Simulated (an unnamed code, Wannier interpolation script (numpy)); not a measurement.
# MgPd: Hall response under strain

Aim: follow the Hall conductivities of MgPd as the cell is strained.

Program: the unnamed code. Level of theory: PBE, plane waves, spinors with spin–orbit coupling; Wannier interpolation. Results are calculated unless marked as measured.

### 1. The starting structure

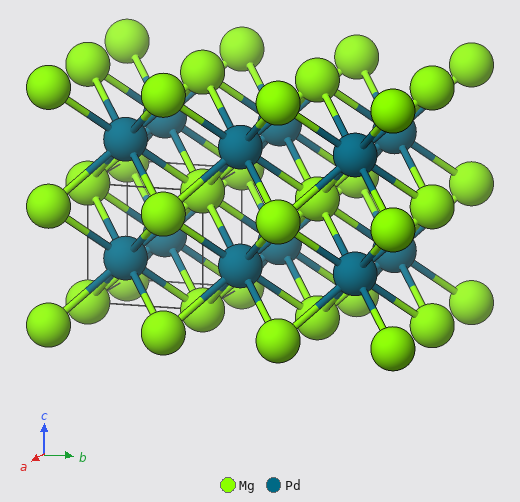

The starting structure, seen slightly off an axis (magnesium green, palladium blue). 2×3×2 cells are drawn. Some periodic images of atoms are drawn too.

Structure file:

```cif
data_structure
_symmetry_space_group_name_H-M 'Pm-3m'
_symmetry_Int_Tables_number 221
_cell_length_a 3.1600
_cell_length_b 3.1600
_cell_length_c 3.1600
_cell_angle_alpha 90.000
_cell_angle_beta 90.000
_cell_angle_gamma 90.000
_cell_volume 31.55
loop_
_atom_site_label
_atom_site_type_symbol
_atom_site_symmetry_multiplicity
_atom_site_Wyckoff_symbol
_atom_site_fract_x
_atom_site_fract_y
_atom_site_fract_z
_atom_site_occupancy
Mg1 Mg 1 a 0.00000 0.00000 0.00000 1
Pd1 Pd 1 b 0.50000 0.50000 0.50000 1
```

The cell is taken from the Crystallography Open Database. 

### 2. SCF on spinors, the unnamed code

Without spin–orbit coupling the spin Hall conductivity of a non-magnetic crystal vanishes, so the run uses two-component states. It also sets the energy scale for the windows of the Wannier step. A path through the zone is solved too, as a test for the model.

Input file input.yaml:

```yaml
crystal:
  lattice:
    - [3.16, 0.0, 0.0]
    - [0.0, 3.16, 0.0]
    - [0.0, 0.0, 3.16]
  atoms:
    - { symbol: Mg, position: [0.0, 0.0, 0.0] }
    - { symbol: Pd, position: [0.5, 0.5, 0.5] }
kpoints:
  mp_grid: { grid: [7, 7, 7] }
  band_path:
    path:
      - [0.0, 0.0, 0.0]
      - [0.0, 0.5, 0.0]
      - [0.5, 0.5, 0.0]
      - [0.0, 0.0, 0.0]
      - [0.5, 0.5, 0.5]
      - [0.0, 0.5, 0.0]
    npoints: 15
scf:
  occupations: { method: fermi_dirac, width: 0.05 }
  n_extra_bands: 16
  max_iter: 120
hamiltonian:
  xc: pbe
magnetization:
  noncollinear: true
  spin_orbit: true
output:
  write_bands: true
  eigenvalues: true
checkpoint:
  write: ck
```

The run is started by

```console
$ dft run input.yaml --threads 4 --pin off --max-ram 9216MiB --backend cpu --events-out ev --progress --plain --runs-dir out
```

Numbers of over 12 decimals in the logs are rounded to 6 here.

The program printed:

```text
scf.n_extra_bands = 16 over 28 filled bands (N_el = 28.0): the run solves 44 bands
Engine: dft, x86_64-unknown-linux-gnu
Pseudopotentials: kind: paw_fr
Pseudopotential: Mg, paw_fr, valence charge 10, recommended cutoff 420 eV (normal), Mg.paw#standard-fr
Pseudopotential: Pd, paw_fr, valence charge 18, recommended cutoff 420 eV (normal), Pd.paw#standard-fr
Functional definition: PBE
[...]
k-point 0: bands = [... 24 lower, 11.5527, 11.5527, 11.8318, 11.8318, 20.5159, 20.5159, 20.8488, 20.8488, ... 12 higher]
  k-point 1: bands = [... 24 lower, 11.4849, 11.4849, 11.7570, 11.7570, 18.5723, 18.5723, 21.0828, 21.0828, ... 12 higher]
  k-point 2: bands = [... 24 lower, 11.2155, 11.2155, 11.7390, 11.7390, 15.7500, 15.7500, 22.2473, 22.2473, ... 12 higher]
  k-point 19: bands = [... 24 lower, 12.1811, 12.1811, 15.5380, 15.5380, 17.1250, 17.1250, 17.3465, 17.3465, ... 12 higher]
[key lines of the parts left out:]
SCF converged after 9 iterations
Magnetization: |M| = 0.0000 μB,  M = (+0.0000, +0.0000, +0.0000) μB
Free energy (F): -8900.189679 eV
Fermi energy:    13.927928 eV
```

Elapsed: 4.2 s, on 4 threads of Intel Xeon Platinum 8488C (Sapphire Rapids), shared host; peak memory 0.47 GiB; 12 s of CPU time.

Read from the output:

```
Fermi energy : 13.93 eV
```

The run, held to time reversal, converged; its Fermi energy lies at 13.93 eV on this program's zero.

### 3. The Wannier set

Hall sums need up to millions of k-points, far too many to solve directly. Wannier functions carry the Hamiltonian from a coarse mesh to any point. States in the frozen window are kept exactly on the mesh, and the wide outer window gives the s and p orbitals states to project on.

Trial orbitals: Mg 3s, Mg 3p, Pd 5s, Pd 5p and Pd 4d (26 spinor functions). The windows are counted from the Fermi energy of the run before: outer to 39.5 eV above it, frozen to 3.0 eV.

input.yaml, the sections that differ from step 2:

```yaml
kpoints:
  mp_grid: { grid: [7, 7, 7] }
checkpoint:
  read: ck
output:
  wannier:
    kmesh: [4, 4, 4]
    projections:
      - { species: Mg, l: s, shell: 3 }
      - { species: Mg, l: p, shell: 3 }
      - { species: Pd, l: s, shell: 5 }
      - { species: Pd, l: p, shell: 5 }
      - { species: Pd, l: d, shell: 4 }
    seedname: w
    disentanglement: { window: [5.92, 53.48], frozen_window: [5.92, 16.93] }
# crystal, scf, hamiltonian, magnetization: as in step 2
```

The program printed:

```text
Mg: the file doesn't list 3p, so it is added from the neutral free atom; the dataset's partial waves leave at most 1.8e-2 of an orbital's norm unspanned inside its sphere
Pd: the file doesn't list 5s, so it is added from the neutral free atom; the dataset's partial waves leave at most 7.1e-5 of an orbital's norm unspanned inside its sphere
[...]
k-point 0: bands = [... 24 lower, 11.5529, 11.5529, 11.8319, 11.8319, 20.5159, 20.5159, 20.8488, 20.8488, ... 12 higher]
  k-point 1: bands = [... 24 lower, 11.4850, 11.4850, 11.7572, 11.7572, 18.5723, 18.5723, 21.0828, 21.0828, ... 12 higher]
  k-point 2: bands = [... 24 lower, 11.2156, 11.2156, 11.7391, 11.7391, 15.7500, 15.7500, 22.2473, 22.2473, ... 12 higher]
  k-point 19: bands = [... 24 lower, 12.1812, 12.1812, 15.5380, 15.5380, 17.1250, 17.1250, 17.3465, 17.3465, ... 12 higher]
[key lines of the parts left out:]
SCF converged after 3 iterations
Magnetization: |M| = 0.0000 μB,  M = (+0.0000, +0.0000, +0.0000) μB
Free energy (F): -8900.189679 eV
Fermi energy:    13.927994 eV
```

It took 6.6 s on 4 threads; peak memory 0.56 GiB.

The run warns that some states missed the solver's threshold; the test on the path below shows whether that reached the model.

The run wrote the overlaps, projections and energies for the next step.

### 4. Berry-phase sums

Now the model is summed over the zone. Several meshes show the convergence; the finer ones use the symmetry of the state to skip equivalent points.

A script picks the subspace from the projections, lowers the spread by a short descent, and takes spin and orbital operators from the orthonormalised projections. Pairs of states closer than 0.02 eV are damped in the spin and orbital sums (the key broadening serves the optics alone). Meshes are rounded to multiples of the Wannier mesh, and the results are averaged over the point group, which imposes its zeros and equalities. The tops of the windows are set anew from the energies on the Wannier mesh. 

Input file berry.in:

```
seed = w
model = projections
fermi_energy = 13.92793
temperature = 300
threads = 4
electrons = 12
meshes = 32 32 32  68 68 68  100 100 100
reduce_mesh = true
outer_window = 5.92 52.30
frozen_window = 5.92 16.93
subspace_iterations = 15
spread_steps = 150
start = atomic
broadening = 0.1
bands_file = bands.tsv
path = 0 0 0  0 0.5 0  0.5 0.5 0  0 0 0  0.5 0.5 0.5  0 0.5 0
check_window = 1.5
```

The run is started by

```console
$ python berry.py berry.in
```

The program printed:

```text
Wannier interpolation of Berry-phase quantities

 bands 84, functions 26, k-points 64 (4 4 4), neighbours 6
 states in the outer window: 54 to 66; frozen: 12 to 16
 subspace: Omega_I = 21.0161 A^2 after 15 iterations; least singular value of the projections 5.69e-02; spread descent 41 steps; share on the trial orbitals 0.9815
 total spread 34.2937 A^2
   n      centre (A)                     spread (A^2)
   1    0.0000    0.0000    0.0000     1.4564
   2    0.0000    0.0000    0.0000     1.4564
   3    0.0000    0.0000    0.0000     1.5977
   4    0.0000    0.0000    0.0000     1.5977
   5    0.0000    0.0000    0.0000     1.5979
   6    0.0000    0.0000    0.0000     1.5979
[...]
sums are averaged over 96 operations of the point group (48 with time reversal)
 Fermi level of the model for 12 electrons at 300 K: 13.7105 eV (-217 meV from the typed one)

 bands on the path within 1.5 eV of the Fermi level: miss against the run's own, r.m.s. 94.3 meV, largest 419 meV (266 levels)
 model ready after 6 s

 anomalous Hall conductivity at the Fermi level (S/cm)
   mesh            T = 0: yz          zx          xy    |  T: yz          zx          xy       seconds   points summed
   32   32   32          0.0         0.0         0.0  |         0.0         0.0         0.0      10.9     32768
   68   68   68          0.0         0.0         0.0  |         0.0         0.0         0.0       3.6     10560
  100  100  100          0.0         0.0         0.0  |         0.0         0.0         0.0       9.9     29120
 mesh 32 32 32: spin Hall z:xy x:yz y:zx     108.6     108.6     108.6; orbital     446.0     446.0     446.0; Nernst   0.000   0.000   0.000
 mesh 68 68 68: spin Hall z:xy x:yz y:zx     158.5     158.5     158.5; orbital     714.5     714.5     714.5; Nernst   0.000   0.000   0.000
 mesh 100 100 100: spin Hall z:xy x:yz y:zx     139.8     139.8     139.8; orbital     540.6     540.6     540.6; Nernst   0.000   0.000   0.000
 largest part removed by the averaging on the shifted mesh 32 32 32 (noise of model and mesh): ahc 0, shc 8, ohc 471

 at the Fermi level, T = 300 K: states below 12.000, density of states 0.825 /eV a cell
[...]
plasma energies xx yy zz (eV):    7.465    7.465    7.465
[...]
spin Hall conductivity ((hbar/e) S/cm); rows current, columns field
   x         0.0        0.0        0.0
             0.0        0.0      139.8
             0.0     -139.8        0.0
   y         0.0        0.0     -139.8
             0.0        0.0        0.0
           139.8        0.0        0.0
   z         0.0      139.8        0.0
          -139.8        0.0        0.0
             0.0        0.0        0.0
 orbital (atom-centred) Hall conductivity ((hbar/e) S/cm); rows current, columns field
   x         0.0        0.0        0.0
             0.0        0.0      540.6
             0.0     -540.6        0.0
   y         0.0        0.0     -540.6
             0.0        0.0        0.0
           540.6        0.0        0.0
   z         0.0      540.6        0.0
          -540.6        0.0        0.0
             0.0        0.0        0.0
[...]
done after 30 s
```

The job ended after 31 s (4 threads; peak memory 0.26 GiB).

The model misses the run's bands near the Fermi energy by more than 50 meV r.m.s. or 400 meV, so its sums are not taken as properties.

This step gave:

```yaml
least_singular_value_of_the_projections: 0.05687
miss_along_the_path_near_the_fermi_energy_r_m_s: 0.09429 eV
miss_along_the_path_near_the_fermi_energy_largest: 0.4191 eV
```

### 5. The state with spin–orbit coupling, the unnamed code

The cell is changed (volume strain -0.030, counted from the unstrained cell), and the chain is run anew.

The cell differs from the one that the last finished run ended in (a 3.160 → 3.128 Å, b 3.160 → 3.128 Å, c 3.160 → 3.128 Å).

input.yaml, the sections that differ from step 3:

```yaml
crystal:
  lattice:
    - [3.12807863, 0.0, 0.0]
    - [0.0, 3.12807863, 0.0]
    - [0.0, 0.0, 3.12807863]
  atoms:
    - { symbol: Mg, position: [0.0, 0.0, 0.0] }
    - { symbol: Pd, position: [0.5, 0.5, 0.5] }
kpoints:
  mp_grid: { grid: [7, 7, 7] }
  band_path:
    path:
      - [0.0, 0.0, 0.0]
      - [0.0, 0.5, 0.0]
      - [0.5, 0.5, 0.0]
      - [0.0, 0.0, 0.0]
      - [0.5, 0.5, 0.5]
      - [0.0, 0.5, 0.0]
    npoints: 15
output:
  write_bands: true
  eigenvalues: true
checkpoint:
  write: ck
# scf, hamiltonian, magnetization: as in step 3
```

The run is started by

```console
$ dft run input.yaml --threads 4 --pin off --max-ram 9216MiB --backend cpu --events-out ev --progress --plain --runs-dir out
```

The program printed:

```text
[...]
Crystal: 2 atoms, lattice volume = 30.608 Å³
Basis set: ecut = 420 eV, 619 PW (Γ)
Bands: 44, of which v1, the nominal top of the filled ones, is band 28 counted from 1 (27 counted from 0)
Symmetry: 48 space group operations + 48 with time reversal
[...]
k-points: 20 of 343
Projection manifold: j_resolved (fully-relativistic pseudo-atomic orbitals)
[...]
k-point 0: bands = [... 24 lower, 12.0353, 12.0353, 12.3166, 12.3166, 21.1906, 21.1906, 21.5340, 21.5340, ... 12 higher]
  k-point 1: bands = [... 24 lower, 11.9627, 11.9627, 12.2396, 12.2396, 19.2264, 19.2264, 21.7719, 21.7719, ... 12 higher]
  k-point 2: bands = [... 24 lower, 11.6768, 11.6768, 12.2245, 12.2245, 16.3634, 16.3634, 22.9552, 22.9552, ... 12 higher]
  k-point 19: bands = [... 24 lower, 12.6875, 12.6875, 16.0966, 16.0966, 17.7036, 17.7036, 17.9338, 17.9338, ... 12 higher]
[key lines of the parts left out:]
SCF converged after 9 iterations
Magnetization: |M| = 0.0000 μB,  M = (+0.0000, +0.0000, +0.0000) μB
Free energy (F): -8900.164118 eV
Fermi energy:    14.494595 eV
```

Run time: 3.1 s. Hardware: 4 threads; peak memory 0.43 GiB; 11 s of CPU time.

Read from the output:

* Fermi energy: 14.49 eV

The run, held to time reversal, converged; its Fermi energy lies at 14.49 eV on this program's zero.

### 6. Overlaps and projections

The Wannier step is made anew for this run.

Trial orbitals: Mg 3s, Mg 3p, Pd 5s, Pd 5p and Pd 4d (26 spinor functions). The windows are counted from the Fermi energy of the run before: outer to 40.4 eV above it, frozen to 3.0 eV.

input.yaml, the sections that differ from step 5:

```yaml
kpoints:
  mp_grid: { grid: [7, 7, 7] }
checkpoint:
  read: ck
output:
  wannier:
    kmesh: [5, 5, 5]
    projections:
      - { species: Mg, l: s, shell: 3 }
      - { species: Mg, l: p, shell: 3 }
      - { species: Pd, l: s, shell: 5 }
      - { species: Pd, l: p, shell: 5 }
      - { species: Pd, l: d, shell: 4 }
    seedname: w
    disentanglement: { window: [6.29, 54.86], frozen_window: [6.29, 17.49] }
# crystal, scf, hamiltonian, magnetization: as in step 5
```

The program printed:

```text
[...]
Crystal: 2 atoms, lattice volume = 30.608 Å³
Basis set: ecut = 420 eV, 619 PW (Γ)
Bands: 44, of which v1, the nominal top of the filled ones, is band 28 counted from 1 (27 counted from 0)
Symmetry: 48 space group operations + 48 with time reversal
[...]
k-points: 20 of 343
Projection manifold: j_resolved (fully-relativistic pseudo-atomic orbitals)
[...]
k-point 0: bands = [... 24 lower, 12.0354, 12.0354, 12.3167, 12.3167, 21.1906, 21.1906, 21.5340, 21.5340, ... 12 higher]
  k-point 1: bands = [... 24 lower, 11.9629, 11.9629, 12.2397, 12.2397, 19.2264, 19.2264, 21.7719, 21.7719, ... 12 higher]
  k-point 2: bands = [... 24 lower, 11.6769, 11.6769, 12.2246, 12.2246, 16.3634, 16.3634, 22.9552, 22.9552, ... 12 higher]
  k-point 19: bands = [... 24 lower, 12.6876, 12.6876, 16.0966, 16.0966, 17.7036, 17.7036, 17.9339, 17.9339, ... 12 higher]
[key lines of the parts left out:]
SCF converged after 3 iterations
Magnetization: |M| = 0.0000 μB,  M = (+0.0000, +0.0000, +0.0000) μB
Free energy (F): -8900.164118 eV
Fermi energy:    14.494666 eV
```

The job ended after 8.7 s (4 threads; peak memory 0.75 GiB).

The run warns that some states missed the solver's threshold; the test on the path below shows whether that reached the model.

The run wrote the overlaps, projections and energies for the next step.

### 7. Interpolation on dense meshes

The script again builds its own model from the overlaps and sums it.

Input file berry.in:

```
seed = w
model = projections
fermi_energy = 14.49460
temperature = 300
threads = 4
electrons = 12
meshes = 30 30 30  65 65 65  100 100 100
reduce_mesh = true
outer_window = 6.29 54.15
frozen_window = 6.29 17.49
subspace_iterations = 15
spread_steps = 150
start = atomic
broadening = 0.2
bands_file = bands.tsv
path = 0 0 0  0 0.5 0  0.5 0.5 0  0 0 0  0.5 0.5 0.5  0 0.5 0
check_window = 1.5
```

The run is started by

```console
$ python berry.py berry.in
```

The program printed:

```text
Wannier interpolation of Berry-phase quantities

 bands 82, functions 26, k-points 125 (5 5 5), neighbours 6
 states in the outer window: 56 to 62; frozen: 12 to 14
 subspace: Omega_I = 21.0707 A^2 after 15 iterations; least singular value of the projections 4.75e-02; spread descent 47 steps; share on the trial orbitals 0.9828
 total spread 34.6230 A^2
   n      centre (A)                     spread (A^2)
   1    0.0000    0.0000    0.0000     1.5041
   2    0.0000    0.0000    0.0000     1.5041
   3    0.0000    0.0000    0.0000     1.6183
   4    0.0000    0.0000    0.0000     1.6183
   5    0.0000    0.0000    0.0000     1.6184
   6    0.0000    0.0000    0.0000     1.6184
[...]
sums are averaged over 96 operations of the point group (48 with time reversal)
 Fermi level of the model for 12 electrons at 300 K: 14.2646 eV (-230 meV from the typed one)

 bands on the path within 1.5 eV of the Fermi level: miss against the run's own, r.m.s. 48.1 meV, largest 123 meV (260 levels)
 model ready after 10 s

 anomalous Hall conductivity at the Fermi level (S/cm)
   mesh            T = 0: yz          zx          xy    |  T: yz          zx          xy       seconds   points summed
   30   30   30          0.0         0.0         0.0  |         0.0         0.0         0.0       9.9     27000
   65   65   65          0.0         0.0         0.0  |         0.0         0.0         0.0       4.0     10500
  100  100  100          0.0         0.0         0.0  |         0.0         0.0         0.0      13.1     35750
 mesh 30 30 30: spin Hall z:xy x:yz y:zx     239.2     239.2     239.2; orbital    -292.8    -292.8    -292.8; Nernst   0.000   0.000   0.000
 mesh 65 65 65: spin Hall z:xy x:yz y:zx     133.0     133.0     133.0; orbital    -138.5    -138.5    -138.5; Nernst   0.000   0.000   0.000
 mesh 100 100 100: spin Hall z:xy x:yz y:zx     409.9     409.9     409.9; orbital     -70.9     -70.9     -70.9; Nernst   0.000   0.000   0.000
 largest part removed by the averaging on the shifted mesh 30 30 30 (noise of model and mesh): ahc 0, shc 77, ohc 205

 at the Fermi level, T = 300 K: states below 12.000, density of states 0.804 /eV a cell
[...]
plasma energies xx yy zz (eV):    7.572    7.572    7.572
[...]
spin Hall conductivity ((hbar/e) S/cm); rows current, columns field
   x         0.0        0.0        0.0
             0.0        0.0      409.9
             0.0     -409.9        0.0
   y         0.0        0.0     -409.9
             0.0        0.0        0.0
           409.9        0.0        0.0
   z         0.0      409.9        0.0
          -409.9        0.0        0.0
             0.0        0.0        0.0
 orbital (atom-centred) Hall conductivity ((hbar/e) S/cm); rows current, columns field
   x         0.0        0.0        0.0
             0.0        0.0      -70.9
             0.0       70.9        0.0
   y         0.0        0.0       70.9
             0.0        0.0        0.0
           -70.9        0.0        0.0
   z         0.0      -70.9        0.0
            70.9        0.0        0.0
             0.0        0.0        0.0
[...]
done after 37 s
```

Wall time 38 s (4 threads); peak memory 0.43 GiB; 2 min of CPU time.

Counting electrons on the dense mesh moves the Fermi energy by -230 meV from the typed one; the mesh and smearing of the self-consistent run and the miss of the model all enter. All sums of the script use the moved value.

The model follows the run's bands within 1.5 eV of the Fermi energy to 48 meV r.m.s. and 123 meV at worst, inside the 50 and 400 meV that were set as limits.

On the meshes from coarse to fine the spin Hall component z:xy at 300 K reads 239, 133 and 410 (hbar/e) S/cm. The last step changes it by about 68 %, so the sum is not converged.

(Continued in part 2 of 2.)

[Logs and program files are shortened in this print: banners, set-up blocks, solver, clock and traceback lines can be left out without a mark of their own.]

[Logs are printed without paths, hosts, clocks, repeated set-up lines and the standing remarks that a program may print on its own settings, such as how far it seeks lower states.]

[Hosts, paths, dates, database ids (printed as entryN), source tags and the programs' standing remarks are cut or masked in the printed files.]

[Where a cell is said to come from a database of computed structures, the database is the Materials Project.]

[Lattice constants of own cells that a recipe calls measured were typed without a cited source.]
